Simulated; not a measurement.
## TiGe2: single-point calculation

TiGe2 (Fddd, 6 atoms in the cell), computed with DFT, PBEsol, dispersion d3bj, plane waves, PAW, no spin polarisation.

The structure derives from an entry of the Crystallography Open Database. Figures and captions count atoms from 1; the log counts them from 0 in places.

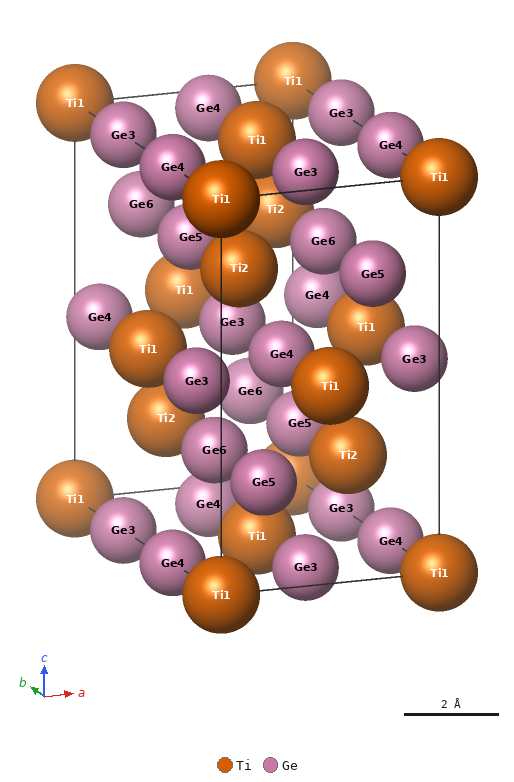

**Figure 1.** The structure as given in the input (spheres-only view of the cell 4 times as large as that of the calculation, set on its symmetry axes, seen slightly off an axis; atoms are numbered from 1 in the order of the input). An atom can appear more than once, as a periodic image.

**The input**
```yaml
crystal:
  lattice:
    - [6.1022230944, 0.0, 0.0]
    - [-0.1460800706, 6.1004743509, 0.0]
    - [3.1241515825, -3.0502371755, 2.4961976196]
  atoms:
    - { symbol: Ti, position: [0.0, 0.0, 0.0] }
    - { symbol: Ti, position: [0.25, 0.25, 0.5] }
    - { symbol: Ge, position: [0.3316732296, 0.3316732296, 0.0] }
    - { symbol: Ge, position: [0.6683267704, 0.6683267704, 0.0] }
    - { symbol: Ge, position: [0.9183267704, 0.9183267704, 0.5] }
    - { symbol: Ge, position: [0.5816732296, 0.5816732296, 0.5] }
basis:
  ecutwfc: 420
kpoints:
  mp_grid: { grid: [6, 6, 14] }
hamiltonian:
  xc: pbesol
  dispersion: d3bj
scf:
  occupations: { method: gaussian, width: 0.1 }
output:
  forces: true
  eigenvalues: true
  stress: true
```

Launch command:
```bash
dft run input.yaml --threads 4 --pin off --max-ram 10240MiB --backend cpu --events-out ev --progress --plain --runs-dir out
```

**Log**
```
Warning: crystal.symmetry: narrowed to the stabiliser of the k-point mesh — unitary ops 8 → 4; excluded 4 operations that carry a point of the 6×6×14 mesh (shift [0, 0, 0]) off the mesh (the run samples exactly the mesh kpoints.mp_grid names, as under crystal.symmetry.detect: false, and its converged state has the mesh's symmetry, not the crystal's; ε∞, the Born charges and the force constants of a linear response (`dielectric:` by the response, `phonons.method: dfpt`) are averaged over those of the crystal's operations that the state keeps within a tolerance, where `mesh_tensors`, `unaveraged_element` or `gamma_mean_max_change_ev_ang2` stands beside them; a row that `dielectric.field_direction` solves alone is averaged likewise, with nothing beside; a Γ-centred mesh of equal divisions is mapped onto itself by every operation and keeps the whole group, as does a half-shifted one under kpoints.further_shifts: images)
Engine: dft, x86_64-unknown-linux-gnu
Pseudopotentials: kind: paw
Pseudopotential: Ti, paw, valence charge 12, recommended cutoff 420 eV (normal), Ti.paw
Pseudopotential: Ge, paw, valence charge 14, recommended cutoff 420 eV (normal), Ge.paw
Functional definition: PBEsol
  exchange = pbesol_x
  correlation = pbesol_c
Crystal: 6 atoms, lattice volume = 92.925 Å³
Basis set: ecut = 420 eV, 1841 PW (Γ), exchange–correlation on 90×90×72 points (8 copies of the dense FFT grid, shifted against one another)
Bands: 48, of which v1, the nominal top of the filled ones, is band 40 counted from 1 (39 counted from 0)
Symmetry: 4 space group operations
k-points: 152 of 504
Non-local potential: Ti, projectors of the file, l = 0: 3, l = 1: 2, l = 2: 3, l = 3: 1
Non-local potential: Ge, projectors of the file, l = 0: 2, l = 1: 2, l = 2: 3, l = 3: 1
PAW form: soft (Blöchl's): semilocal exchange-correlation on the pseudo side does not see the compensation charge
PAW frozen core: Ti, regenerated for the run's functional, and the local potential with it (the file was generated under x = pbe(κ = 0.804, μ = 0.2195149727645171), c = pbe(β = 0.06672455060314922))
PAW frozen core: Ge, regenerated for the run's functional, and the local potential with it (the file was generated under x = pbe(κ = 0.804, μ = 0.2195149727645171), c = pbe(β = 0.06672455060314922))
PAW one-centre angular grid: Ti, 590 points (default); XC on 64 Gauss nodes
PAW one-centre angular grid: Ge, 590 points (default); XC on 64 Gauss nodes
Initial density: superposition of atomic densities (neutral atoms: chi_scale 0, normalization atom), corrected by the library's trained network
Initial wavefunctions: pseudopotential atomic-orbital guess
Functional: x = pbesol(κ = 0.804, μ = 0.12345679012345678), c = pbesol(β = 0.046)
SCF iter   1: F=—  HF=-21967.830798 eV  |F-HF|=—  |Δ(HF+E_count)|=         —  Δρ=3.88e-3  dr2=8.51e-3  ethr=1.77e-3  ⟨swp⟩=5.9  Hψ=29328  notcnv=0  defer=10
preconditioner: auto → Kerker (q_TF=auto, 2.661 Å⁻¹)  [metal: Δε(μ)=0.020 eV  Ē_g=21.492 eV  σ=0.100 eV  W_gap=0.11  n_scr=34 (ndim 8)  ℏωp=33.6 eV  f_vac=0.000  D(μ)=1.70/eV (n_scr^D=12)]
SCF iter   2: F=—  HF=-21967.828214 eV  |F-HF|=—  |Δ(HF+E_count)|=   2.58e-3  Δρ=1.94e-3  dr2=2.44e-3  ethr=1.06e-5  ⟨swp⟩=2.0  Hψ=13372  notcnv=0  defer=19
SCF iter   3: F=—  HF=-21967.828033 eV  |F-HF|=—  |Δ(HF+E_count)|=   1.81e-4  Δρ=8.00e-4  dr2=7.29e-4  ethr=3.05e-6  ⟨swp⟩=2.7  Hψ=11436  notcnv=0  defer=19
SCF iter   4: F=—  HF=-21967.827912 eV  |F-HF|=—  |Δ(HF+E_count)|=   1.21e-4  Δρ=2.01e-4  dr2=7.13e-5  ethr=9.12e-7  ⟨swp⟩=2.0  Hψ=8764  notcnv=0  defer=19
SCF iter   5: F=—  HF=-21967.827933 eV  |F-HF|=—  |Δ(HF+E_count)|=   2.10e-5  Δρ=5.15e-5  dr2=1.69e-6  ethr=8.92e-8  ⟨swp⟩=2.0  Hψ=8844  notcnv=0  defer=19
SCF iter   6: F=-21967.827933 eV  HF=-21967.827933 eV  |F-HF|=4.71e-8  |Δ(HF+E_count)|=   1.77e-7  Δρ=9.20e-6  dr2=8.88e-8  ethr=1.25e-10  ⟨swp⟩=6.5  Hψ=28875  notcnv=0
SCF 1 converged in 6 iterations: F = -21967.827933 eV  dr2 = 8.88e-8
  greatest PAW one-centre occupation: 0.999 electrons in one spin orbital (limit 2), on the Ti atom at site 1 (counted from 0), in its partial waves of l = 0
```

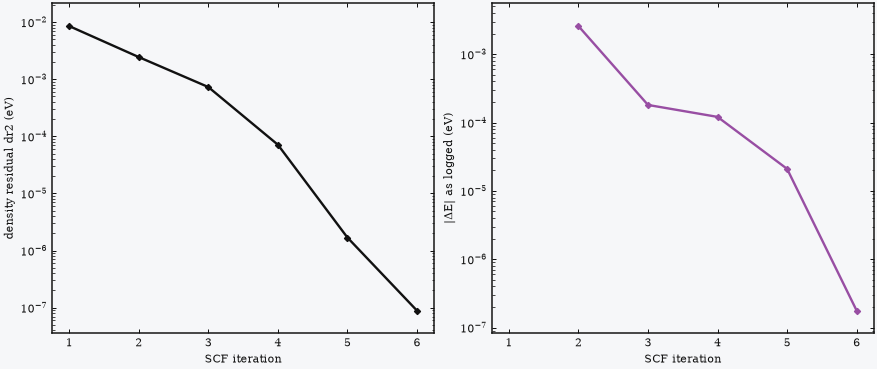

**Figure 2.** Convergence of the self-consistent field: density residual dr2 and size of the energy change against the SCF iteration. The residual falls at every step.

```
SCF converged after 6 iterations
Free energy (F): -21967.827933 eV
Harris-Foulkes:  -21967.827933 eV  (|F-HF|=4.71e-8)
Internal energy: -21967.819395 eV  (E = F + TS)
E sigma→0 (E₀):  -21967.823664 eV
Entropy (-TS):   -0.008538 eV (-1.423 meV/atom)
Fermi energy:    14.211955 eV
--- Per-component energies (eV) ---
  E_band       = -565.632469
  E_kinetic    = 1000.018081
  E_local      = -9454.846198  (includes V_loc(G=0)·N_el)
  E_nonlocal   = 1698.380843
  E_hartree    = 4146.429751
  E_xc         = -500.133378
  E_vxc        = -510.967305  (∫ρ·V_xc dr)
  E_paw        = -9960.079777  (= ΣΔE_a)
  E_vpaw       = -1591.075659  (= ΣTr[D̂ρ^β])
  E_aug_tail   = 0.001252  (compensation charges beyond the density's cutoff)
  E_ewald      = -8898.646873
  E_disp       = -2.893609  (pairwise vdW)
  E_core_change = 3.950514  (= ΣΔE_core)
  E_smearing   = -0.008538  (= −TS)
  E_closure    = -0.000000  (closes the sum)
  Σ components = -21967.827933   (vs F -21967.827933, Δ=0.00e0)
--- Forces (eV/Å), atoms counted from 1 ---
  atom   1  Ti     0.00952450     0.00975530     0.00000000
  atom   2  Ti    -0.00952450    -0.00975530    -0.00000000
  atom   3  Ge    -0.01757470    -0.01800058    -0.00000000
  atom   4  Ge     0.01488170     0.01524232     0.00000000
  atom   5  Ge     0.01757470     0.01800058     0.00000000
  atom   6  Ge    -0.01488170    -0.01524232    -0.00000000
  max |Σ_I F_I| component: 3.47e-18 eV/Å
--- Stress (GPa, compression-positive) ---
       -5.070901       0.216720       0.014468
        0.216720      -5.060522      -0.014126
        0.014468      -0.014126      -5.098619
  P = ⅓ Tr σ = -5.0767 GPa (-50.767 kbar)
--- Band table (eV; the first three rows and the last of 152) ---
  k-point 0: bands = ["-42.2081", "-42.1890", "-18.6584", "-18.6541", "-18.6164", "-18.6034", "-18.5695", "-18.5675", "-10.2667", "-10.2402", "-10.2110", "-10.1915", "-10.1664", "-10.1577", "-10.1563", "-10.1442", "-10.1393", "-10.1373", "-10.1209", "-10.1005", "-10.0963", "-10.0950", "-10.0897", "-10.0881", "-10.0697", "-10.0688", "-10.0560", "-10.0130", "1.1745", "6.6513", "7.1709", "9.0406", "9.2067", "9.6638", "10.4748", "11.5676", "12.1955", "12.2226", "12.4597", "12.7024", "13.3048", "15.8960", "16.5646", "16.7174", "17.0990", "17.2817", "17.5609", "17.5637"]
  k-point 1: bands = ["-42.2078", "-42.1892", "-18.6595", "-18.6546", "-18.6164", "-18.6042", "-18.5686", "-18.5672", "-10.2651", "-10.2460", "-10.2100", "-10.1840", "-10.1780", "-10.1656", "-10.1521", "-10.1486", "-10.1366", "-10.1305", "-10.1232", "-10.1011", "-10.0944", "-10.0920", "-10.0911", "-10.0864", "-10.0671", "-10.0631", "-10.0582", "-10.0153", "1.2933", "6.7330", "6.8999", "8.0477", "9.5673", "10.0306", "10.7377", "11.3486", "11.9395", "12.0963", "12.8226", "13.1439", "13.3549", "15.8530", "16.5932", "16.6436", "16.8833", "16.9063", "17.0867", "17.5296"]
  k-point 2: bands = ["-42.2071", "-42.1899", "-18.6626", "-18.6562", "-18.6162", "-18.6064", "-18.5664", "-18.5664", "-10.2612", "-10.2559", "-10.2125", "-10.1908", "-10.1709", "-10.1694", "-10.1673", "-10.1447", "-10.1305", "-10.1273", "-10.1245", "-10.1042", "-10.0984", "-10.0870", "-10.0811", "-10.0795", "-10.0645", "-10.0630", "-10.0524", "-10.0214", "1.6419", "6.3228", "6.9303", "7.0499", "9.2289", "10.3268", "10.5481", "11.2164", "12.0630", "12.9962", "13.2396", "13.5564", "13.8196", "15.7199", "16.1817", "16.1935", "16.5024", "16.7150", "17.1908", "17.4113"]
  k-point 151: bands = ["-42.1984", "-42.1984", "-18.6433", "-18.6433", "-18.6198", "-18.6198", "-18.5795", "-18.5795", "-10.2622", "-10.2622", "-10.2114", "-10.2114", "-10.1596", "-10.1596", "-10.1331", "-10.1331", "-10.1255", "-10.1255", "-10.1215", "-10.1215", "-10.0842", "-10.0842", "-10.0719", "-10.0719", "-10.0712", "-10.0712", "-10.0530", "-10.0530", "3.0522", "3.0522", "7.9999", "7.9999", "9.4163", "9.4163", "11.3088", "11.3088", "12.5750", "12.5750", "13.2559", "13.2559", "15.0768", "15.0768", "17.0605", "17.0605", "17.1197", "17.1197", "17.5672", "17.5672"]
```

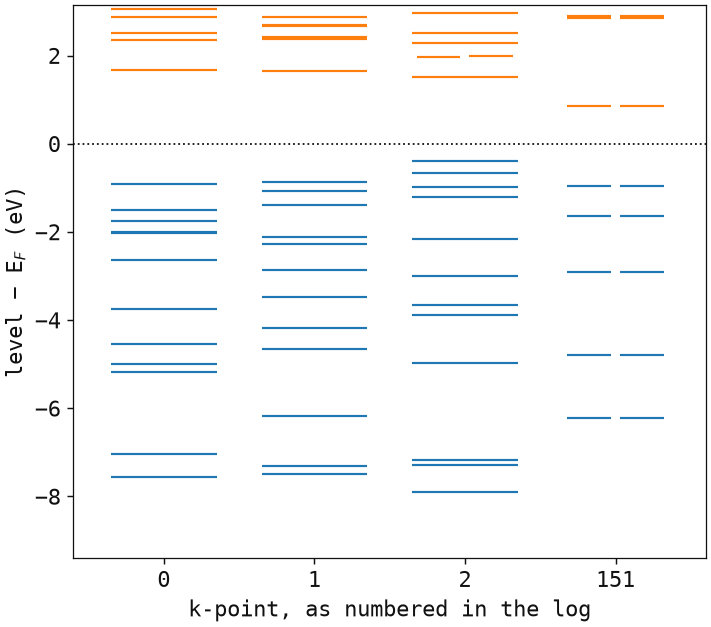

**Figure 3.** Kohn–Sham levels near the Fermi level (dotted) at the few k-points that the log prints; levels within 0.02 eV of each other stand side by side. The system is metallic on the full mesh.

**Results in brief**

```json
{"quantity": "outcome", "value": "converged"}
{"quantity": "space group (tolerance 0.01 Å)", "value": "Fddd (70)"}
{"quantity": "electrons treated", "value": "80"}
{"quantity": "free energy", "value": "−21967.8279 eV"}
{"quantity": "Fermi energy", "value": "14.212 eV"}
{"quantity": "gap on the k-point mesh", "value": "none (metallic)"}
{"quantity": "pressure", "value": "−5.08 GPa"}
{"quantity": "largest force (length of the vector)", "value": "0.025 eV/Å"}
{"quantity": "hardware", "value": "4 threads of AMD EPYC (Zen 3), 32 GiB of memory available, shared host"}
{"quantity": "wall time", "value": "7.7 s (CPU time 29 s)"}
{"quantity": "peak memory", "value": "0.84 GiB"}
```

**Notes**

Settings chosen away from the usual ones: hamiltonian.dispersion set to d3bj. The program warns: the k-point mesh lowers the symmetry that the run can use. The cell is under a tension of 5.1 GPa at this level, so it is not at its equilibrium volume.
